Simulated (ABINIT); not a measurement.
# AlP (F-43m): G0W0 in ABINIT against the plane-wave cutoff, part 2 of 2

How does the gap of AlP (F-43m) converge in the plane-wave cutoff?

ABINIT 10.8.3; PBE and many-body steps on it, plane waves. Known limits of the many-body steps: not at the basis limit; coarse k mesh.

So far. Step 5 (Empty states on the mesh, 4×4×4 mesh, 77 bands): On this mesh the gap is 1.563 eV. Step 6 (Screening, 4×4×4 mesh, 69 bands, screening to 130.6 eV): Local fields lower ε∞ by 12 %. On a Γ-centred mesh this coarse the value itself is usually too large, while a short band sum pulls it down.

The database entry behind the starting cell differs from later determinations by our own check (0.1 to 0.3 % short, probably kX units), so it need not match the best structure at ambient conditions.

## (8) Screening, 4×4×4 mesh, 69 bands, screening to 130.6 eV

This step: RPA screening on PBE, plane waves, norm-conserving pseudopotentials.

Contents of run.abi:

```
acell 3*1.0 Angstrom
rprim 
  -0.000000000000 2.725500000000 2.725500000000
  2.725500000000 -0.000000000000 2.725500000000
  2.725500000000 2.725500000000 -0.000000000000
ntypat 2
znucl 13 15
natom 2
typat 1 2
xred 
  0.000000000000 0.000000000000 0.000000000000
  0.250000000000 0.250000000000 0.250000000000
pp_dirpath "pseudos"
pseudos "Al.upf, P.upf"
ecut 14
ngkpt 4 4 4
nshiftk 1
shiftk 0 0 0
kptopt 1
chksymbreak 0
istwfk *1
occopt 1
irdwfk 1
optdriver 3
nband 69
ecuteps 4.8
inclvkb 2
awtr 1
symchi 1
indata_prefix "in"
outdata_prefix "out"
tmpdata_prefix "tmp"
```

The run is started by

```console
> OMP_NUM_THREADS=1 mpirun -n 4 abinit run.abi > log
```

What it wrote:

```text
.Version 10.8.3 of ABINIT. v10.8.2 released Aug 2026.

 Symmetries : space group F-4 3 m (#216); Bravais cF (face-center cubic)
[... echo of the input left out ...]
== DATASET  1 ==================================================================
-   mpi_nproc: 4, omp_nthreads: 1 (-1 if OMP is not activated)

--- !DatasetInfo
iteration_state: {dtset: 1, }
dimensions: {natom: 2, nkpt: 8, mband: 69, nsppol: 1, nspinor: 1, nspden: 1, mpw: 701, }
cutoff_energies: {ecut:  14.0, pawecutdg:  -1.0, }
electrons: {nelect:   8.00000000E+00, charge:   0.00000000E+00, occopt:   1.00000000E+00, tsmear:   1.00000000E-02, }

 SCREENING: Calculation of the susceptibility and dielectric matrices

 Based on a program developped by R.W. Godby, V. Olevano, G. Onida, and L. Reining.
 Incorporated in ABINIT by V. Olevano, G.-M. Rignanese, and M. Torrent.
.Using double precision arithmetic ; gwpc =  8

[... cell and pseudopotentials left out ...]
--------------------------------------------------------------------------------

 ==== K-mesh for the wavefunctions ====
 Number of points in the irreducible wedge :     8
[... list of points left out ...]
 Together with 24 symmetry operations and time-reversal symmetry
 yields    64 points in the full Brillouin Zone.

 ==== Q-mesh for the screening function ====
 Number of points in the irreducible wedge :     8
[... list of points left out ...]
 Together with 24 symmetry operations and time-reversal symmetry
 yields    64 points in the full Brillouin Zone.

 setmesh: FFT mesh size selected  =    20x   20x   20
          total number of points  =         8000

 vcoul_init : cutoff-mode = AUXILIARY_FUNCTION
 q-points for optical limit:   1
     1)      0.000010    0.000020    0.000030

- screening: taking advantage of time-reversal symmetry
- Maximum band index for partially occupied states nbvw = 4
- Remaining bands to be divided among processors   nbcw = 65
- Number of bands treated by each node ~16

 Number of electrons calculated from density =    8.0000; Expected =    8.0000
 average of density, n =  0.029277
 r_s =    2.0128
 omega_plasma =   16.5051 [eV]

 calculating chi0 at frequencies [eV] :
  1    0.000000E+00    0.000000E+00
  2    0.000000E+00    1.650509E+01

--------------------------------------------------------------------------------
  q-point number  1        q = ( 0.000000, 0.000000, 0.000000) [r.l.u.]
--------------------------------------------------------------------------------
[... chi0 elements left out ...]
 For q-point:  0.000010 0.000020 0.000030
  dielectric constant =  10.6847
  dielectric constant without local fields =  12.1690

  Average fulfillment of the sum rule on Im[epsilon] for q-point    1 :     82.66  [%]
[... wings left out ...]
  q-point number  2        q = ( 0.250000, 0.000000, 0.000000) [r.l.u.]
--------------------------------------------------------------------------------
[... chi0 elements left out ...]
  Average fulfillment of the sum rule on Im[epsilon] for q-point    2 :     88.94  [%]

 [... 6 further q-points ...]
```

It took 3.7 s on 4 MPI ranks of Arm Neoverse V1, shared host; peak memory 0.33 GiB; 15 s of CPU time.

Numbers from this step:

```yaml
eps_infinity_with_local_fields_on_this_mesh_along_the_program_s_q_direction: 10.68
the_same_without_local_fields: 12.17
plasma_frequency: 16.51 eV
plane_waves_in_the_screening_matrix: 137
```

## (9) 14 Ha

The self-energy is evaluated for the states that the input lists, and the levels follow from it, in one-shot runs by the linearised quasiparticle equation.

This step: G0W0 on PBE, plane waves, norm-conserving pseudopotentials.

Edit run.abi of step 8 so:

```diff
@@ -23,8 +23,17 @@
 irdwfk 1
-optdriver 3
+optdriver 4
 nband 69
+gwcalctyp 0
+ecutsigx 14
+symsigma 1
+nkptgw 2
+kptgw 
+  0.0000000000 0.0000000000 0.0000000000
+  0.5000000000 0.5000000000 0.0000000000
+bdgw 
+  2 8
+  3 6
 ecuteps 4.8
-inclvkb 2
-awtr 1
-symchi 1
+irdscr 1
+ppmodel 1
 indata_prefix "in"
```

What it wrote:

```text
.Version 10.8.3 of ABINIT. v10.8.2 released Aug 2026.

 Symmetries : space group F-4 3 m (#216); Bravais cF (face-center cubic)
[... echo of the input left out ...]
== DATASET  1 ==================================================================
-   mpi_nproc: 4, omp_nthreads: 1 (-1 if OMP is not activated)

--- !DatasetInfo
iteration_state: {dtset: 1, }
dimensions: {natom: 2, nkpt: 8, mband: 69, nsppol: 1, nspinor: 1, nspden: 1, mpw: 701, }
cutoff_energies: {ecut:  14.0, pawecutdg:  -1.0, }
electrons: {nelect:   8.00000000E+00, charge:   0.00000000E+00, occopt:   1.00000000E+00, tsmear:   1.00000000E-02, }

 SIGMA: Calculation of the GW corrections

 Based on a program developped by R.W. Godby, V. Olevano, G. Onida, and L. Reining.
 Incorporated in ABINIT by V. Olevano, G.-M. Rignanese, and M. Torrent.
.Using double precision arithmetic ; gwpc =  8

[... cell and pseudopotentials left out ...]
--------------------------------------------------------------------------------

 ==== K-mesh for the wavefunctions ====
 Number of points in the irreducible wedge :     8
[... list of points left out ...]
 Together with 24 symmetry operations and time-reversal symmetry
 yields    64 points in the full Brillouin Zone.

 ==== Q-mesh for screening function ====
 Number of points in the irreducible wedge :     8
[... list of points left out ...]
 Together with 24 symmetry operations and time-reversal symmetry
 yields    64 points in the full Brillouin Zone.

 vcoul_init : cutoff-mode = AUXILIARY_FUNCTION
 q-points for optical limit:   1
     1)      0.000010    0.000020    0.000030
 setmesh: FFT mesh size selected  =    25x   25x   25
          total number of points  =        15625

 Number of electrons calculated from density =    8.0000; Expected =    8.0000
[...]
number of omega for Sigma on real axis              0
 max omega for Sigma on real axis  [eV]           0.00
 zcut for avoiding poles [eV]                     0.10

 EPSILON^-1 parameters (SCR file):
 dimension of the eps^-1 matrix on file            137
 dimension of the eps^-1 matrix used               137
 number of plane-waves for wavefunctions           701
 number of bands                                    69
 number of q-points in IBZ                           8
 number of frequencies                               2
 number of real frequencies                          1
 number of imag frequencies                          1

 matrix elements of self-energy operator (all in [eV])

 Perturbative Calculation

--- !SelfEnergy_ee
iteration_state: {dtset: 1, }
kpoint     : [   0.000,    0.000,    0.000, ]
spin       : 1
KS_gap     :    3.324
QP_gap     :    4.200
Delta_QP_KS:    0.877
data: !SigmaeeData |
     Band     E0 <VxcDFT>   SigX SigC(E0)      Z dSigC/dE  Sig(E)    E-E0       E
        2   3.878 -11.917 -14.195   1.519   0.767  -0.304 -12.499  -0.582   3.296
        3   3.878 -11.917 -14.195   1.519   0.767  -0.304 -12.499  -0.582   3.296
        4   3.878 -11.917 -14.195   1.519   0.767  -0.304 -12.499  -0.582   3.296
[...]
--- !SelfEnergy_ee
iteration_state: {dtset: 1, }
kpoint     : [   0.500,    0.500,    0.000, ]
spin       : 1
KS_gap     :    3.681
QP_gap     :    4.525
Delta_QP_KS:    0.843
data: !SigmaeeData |
     Band     E0 <VxcDFT>   SigX SigC(E0)      Z dSigC/dE  Sig(E)    E-E0       E
[...]
5   5.444  -8.284  -4.491  -3.635   0.796  -0.257  -8.158   0.126   5.570
        6   6.350  -8.999  -4.949  -3.708   0.792  -0.263  -8.729   0.271   6.621

== END DATASET(S) ==============================================================
================================================================================

 -outvars: echo values of variables after computation  --------
           etotal      0.0000000000E+00
            nband          69
             nkpt           8
          spgroup         216
 [... the other variables as echoed above ...]

 Calculation completed.
```

It took 3.8 s on 4 MPI ranks; peak memory 0.35 GiB.

Numbers from this step:

```
G0W0 gap on the points computed              : 2.274 eV
starting gap on the mesh                     : 1.566 eV
k of the valence top                         : 0, 0, 0
k of the conduction bottom                   : 0.5, 0.5, 0
Z at the valence top                         : 0.767
Z at the conduction bottom                   : 0.796
least direct G0W0 gap on the computed points : 4.200 eV
```

The gap on the mesh goes from 1.57 eV to 2.27 eV, a correction of +0.71 eV.

## (10) Screening, 4×4×4 mesh, 69 bands, screening to 130.6 eV

This step: RPA screening on PBE, plane waves, norm-conserving pseudopotentials.

Edit run.abi of step 9 so:

```diff
@@ -14,3 +14,3 @@
 pseudos "Al.upf, P.upf"
-ecut 14
+ecut 18
 ngkpt 4 4 4
@@ -23,17 +23,8 @@
 irdwfk 1
-optdriver 4
+optdriver 3
 nband 69
-gwcalctyp 0
-ecutsigx 14
-symsigma 1
-nkptgw 2
-kptgw 
-  0.0000000000 0.0000000000 0.0000000000
-  0.5000000000 0.5000000000 0.0000000000
-bdgw 
-  2 8
-  3 6
 ecuteps 4.8
-irdscr 1
-ppmodel 1
+inclvkb 2
+awtr 1
+symchi 1
 indata_prefix "in"
```

What it wrote:

```text
.Version 10.8.3 of ABINIT. v10.8.2 released Aug 2026.

 Symmetries : space group F-4 3 m (#216); Bravais cF (face-center cubic)
[... echo of the input left out ...]
== DATASET  1 ==================================================================
-   mpi_nproc: 4, omp_nthreads: 1 (-1 if OMP is not activated)

--- !DatasetInfo
iteration_state: {dtset: 1, }
dimensions: {natom: 2, nkpt: 8, mband: 69, nsppol: 1, nspinor: 1, nspden: 1, mpw: 1008, }
cutoff_energies: {ecut:  18.0, pawecutdg:  -1.0, }
[...]
--------------------------------------------------------------------------------
[... chi0 elements left out ...]
 For q-point:  0.000010 0.000020 0.000030
  dielectric constant =  10.6981
  dielectric constant without local fields =  12.1864

  Average fulfillment of the sum rule on Im[epsilon] for q-point    1 :     82.54  [%]
[... wings left out ...]
  q-point number  2        q = ( 0.250000, 0.000000, 0.000000) [r.l.u.]
--------------------------------------------------------------------------------
[... chi0 elements left out ...]
  Average fulfillment of the sum rule on Im[epsilon] for q-point    2 :     88.88  [%]

 [... 6 further q-points ...]
```

It took 5.6 s on 4 MPI ranks; peak memory 0.4 GiB; 22 s of CPU time.

Numbers from this step:

- ε∞ with local fields, on this mesh, along the program's q direction: 10.70
- the same without local fields: 12.19
- plasma frequency: 16.51 eV
- plane waves in the screening matrix: 137

## (11) 18 Ha

This step: G0W0 on PBE, plane waves, norm-conserving pseudopotentials.

Edit run.abi of step 10 so:

```diff
@@ -23,8 +23,17 @@
 irdwfk 1
-optdriver 3
+optdriver 4
 nband 69
+gwcalctyp 0
+ecutsigx 18
+symsigma 1
+nkptgw 2
+kptgw 
+  0.0000000000 0.0000000000 0.0000000000
+  0.5000000000 0.5000000000 0.0000000000
+bdgw 
+  2 8
+  3 6
 ecuteps 4.8
-inclvkb 2
-awtr 1
-symchi 1
+irdscr 1
+ppmodel 1
 indata_prefix "in"
```

What it wrote:

```text
.Version 10.8.3 of ABINIT. v10.8.2 released Aug 2026.

 Symmetries : space group F-4 3 m (#216); Bravais cF (face-center cubic)
[... echo of the input left out ...]
== DATASET  1 ==================================================================
-   mpi_nproc: 4, omp_nthreads: 1 (-1 if OMP is not activated)

--- !DatasetInfo
iteration_state: {dtset: 1, }
dimensions: {natom: 2, nkpt: 8, mband: 69, nsppol: 1, nspinor: 1, nspden: 1, mpw: 1008, }
cutoff_energies: {ecut:  18.0, pawecutdg:  -1.0, }
[...]
Band     E0 <VxcDFT>   SigX SigC(E0)      Z dSigC/dE  Sig(E)    E-E0       E
[...]
5   5.439  -8.285  -4.492  -3.636   0.796  -0.257  -8.160   0.125   5.564
        6   6.343  -9.002  -4.950  -3.710   0.791  -0.264  -8.731   0.271   6.614

== END DATASET(S) ==============================================================
================================================================================

 -outvars: echo values of variables after computation  --------
           etotal      0.0000000000E+00
            nband          69
             nkpt           8
          spgroup         216
 [... the other variables as echoed above ...]

 Calculation completed.
```

It took 4.2 s on 4 MPI ranks; peak memory 0.41 GiB; 17 s of CPU time.

Numbers from this step:

```
G0W0 gap on the points computed              : 2.272 eV
starting gap on the mesh                     : 1.564 eV
k of the valence top                         : 0, 0, 0
k of the conduction bottom                   : 0.5, 0.5, 0
least direct G0W0 gap on the computed points : 4.202 eV
```

Against the run before, the gap moves by −0.002 eV.

## (12) Screening, 4×4×4 mesh, 69 bands, screening to 130.6 eV

This step: RPA screening on PBE, plane waves, norm-conserving pseudopotentials.

Edit run.abi of step 11 so:

```diff
@@ -14,3 +14,3 @@
 pseudos "Al.upf, P.upf"
-ecut 18
+ecut 22
 ngkpt 4 4 4
@@ -23,17 +23,8 @@
 irdwfk 1
-optdriver 4
+optdriver 3
 nband 69
-gwcalctyp 0
-ecutsigx 18
-symsigma 1
-nkptgw 2
-kptgw 
-  0.0000000000 0.0000000000 0.0000000000
-  0.5000000000 0.5000000000 0.0000000000
-bdgw 
-  2 8
-  3 6
 ecuteps 4.8
-irdscr 1
-ppmodel 1
+inclvkb 2
+awtr 1
+symchi 1
 indata_prefix "in"
```

What it wrote:

```text
.Version 10.8.3 of ABINIT. v10.8.2 released Aug 2026.

 Symmetries : space group F-4 3 m (#216); Bravais cF (face-center cubic)
[... echo of the input left out ...]
== DATASET  1 ==================================================================
-   mpi_nproc: 4, omp_nthreads: 1 (-1 if OMP is not activated)

--- !DatasetInfo
iteration_state: {dtset: 1, }
dimensions: {natom: 2, nkpt: 8, mband: 69, nsppol: 1, nspinor: 1, nspden: 1, mpw: 1363, }
cutoff_energies: {ecut:  22.0, pawecutdg:  -1.0, }
[...]
--------------------------------------------------------------------------------
[... chi0 elements left out ...]
 For q-point:  0.000010 0.000020 0.000030
  dielectric constant =  10.7004
  dielectric constant without local fields =  12.1894

  Average fulfillment of the sum rule on Im[epsilon] for q-point    1 :     82.52  [%]
[... wings left out ...]
  q-point number  2        q = ( 0.250000, 0.000000, 0.000000) [r.l.u.]
--------------------------------------------------------------------------------
[... chi0 elements left out ...]
  Average fulfillment of the sum rule on Im[epsilon] for q-point    2 :     88.88  [%]

 [... 6 further q-points ...]
```

Run time: 5.7 s. Hardware: 4 MPI ranks; peak memory 0.41 GiB; 22 s of CPU time.

Numbers from this step:

```yaml
eps_infinity_with_local_fields_on_this_mesh_along_the_program_s_q_direction: 10.70
the_same_without_local_fields: 12.19
plasma_frequency: 16.51 eV
plane_waves_in_the_screening_matrix: 137
```

## (13) 22 Ha

This step: G0W0 on PBE, plane waves, norm-conserving pseudopotentials.

Edit run.abi of step 12 so:

```diff
@@ -23,8 +23,17 @@
 irdwfk 1
-optdriver 3
+optdriver 4
 nband 69
+gwcalctyp 0
+ecutsigx 22
+symsigma 1
+nkptgw 2
+kptgw 
+  0.0000000000 0.0000000000 0.0000000000
+  0.5000000000 0.5000000000 0.0000000000
+bdgw 
+  2 8
+  3 6
 ecuteps 4.8
-inclvkb 2
-awtr 1
-symchi 1
+irdscr 1
+ppmodel 1
 indata_prefix "in"
```

What it wrote:

```text
.Version 10.8.3 of ABINIT. v10.8.2 released Aug 2026.

 Symmetries : space group F-4 3 m (#216); Bravais cF (face-center cubic)
[... echo of the input left out ...]
== DATASET  1 ==================================================================
-   mpi_nproc: 4, omp_nthreads: 1 (-1 if OMP is not activated)

--- !DatasetInfo
iteration_state: {dtset: 1, }
dimensions: {natom: 2, nkpt: 8, mband: 69, nsppol: 1, nspinor: 1, nspden: 1, mpw: 1363, }
cutoff_energies: {ecut:  22.0, pawecutdg:  -1.0, }
[...]
Band     E0 <VxcDFT>   SigX SigC(E0)      Z dSigC/dE  Sig(E)    E-E0       E
[...]
5   5.438  -8.285  -4.492  -3.636   0.796  -0.257  -8.160   0.125   5.563
        6   6.342  -9.002  -4.950  -3.710   0.791  -0.264  -8.731   0.271   6.613

== END DATASET(S) ==============================================================
================================================================================

 -outvars: echo values of variables after computation  --------
           etotal      0.0000000000E+00
            nband          69
             nkpt           8
          spgroup         216
 [... the other variables as echoed above ...]

 Calculation completed.
```

It took 4.2 s on 4 MPI ranks; peak memory 0.42 GiB; 16 s of CPU time.

Numbers from this step:

- G0W0 gap on the points computed: 2.271 eV
- starting gap on the mesh: 1.563 eV
- k of the valence top: 0, 0, 0
- k of the conduction bottom: 0.5, 0.5, 0
- least direct G0W0 gap on the computed points: 4.201 eV

Against the run before, the gap moves by −0.001 eV.

## (14) Side by side

Times are wall times on 4 MPI ranks of Arm Neoverse V1, shared host, good to a factor of about two. A run's time includes the screening step that it read.

```csv
run,mesh,bands,screening cutoff (eV),DFT gap (eV),gap on the mesh (eV),direct (eV),ε∞ used,time
11 Ha,4×4×4,69,130.6,1.582,2.289,4.210,10.63,7.9 s
14 Ha,4×4×4,69,130.6,1.566,2.274,4.200,10.68,7.6 s
18 Ha,4×4×4,69,130.6,1.564,2.272,4.202,10.70,9.8 s
22 Ha,4×4×4,69,130.6,1.563,2.271,4.201,10.70,9.8 s
```

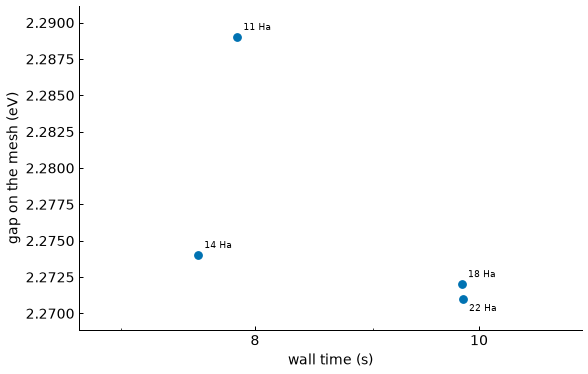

Result against wall time.

## (15) Summary of results

```yaml
11_ha: 2.289 eV
14_ha: 2.274 eV
18_ha: 2.272 eV
22_ha: 2.271 eV
known_limits: not at the basis limit; coarse k mesh
```

What this shows: The setting moved: plane-wave cutoff. From 11 Ha to 22 Ha the gap moves by −0.02 eV. It holds to 0.03 eV from 11 Ha on. Bands and screening cutoff are coupled, so a series along one setting does not show full convergence. Bands and cutoff are finite, so the gap is not at the basis limit. The miss can reach some tenths of an eV and take either sign; the mesh is an error of its own. In the G0W0 runs levels were corrected at 2 k points alone, so a gap called «on the mesh» is the least over those, and an edge elsewhere would be missed. The 4×4×4 mesh is coarse for this cell, which bears on the long-range parts of exchange and screening.

[Paths, hosts, dates, memory and timing lines, banners, echoed tables and standing remarks are left out of the program output.]

[Logs are printed without paths, hosts, clocks, repeated set-up lines and the standing remarks that a program may print on its own settings, such as how far it seeks lower states.]

[Runs of the session that timed out or met a known fault of the program may be left out.]

[Hosts, paths, dates, database ids (printed as entryN), source tags and the programs' standing remarks are cut or masked in the printed files.]

[G0W0 gaps are taken among the corrected bands and points alone; a level outside them can change the order at an edge.]

[Where the unnamed code stands beside ABINIT at settings called matched, ABINIT's density can come from a denser mesh and the files from another edition; pairs whose starting gaps differed by over 0.03 eV were left out, so agreement reads better than it is.]
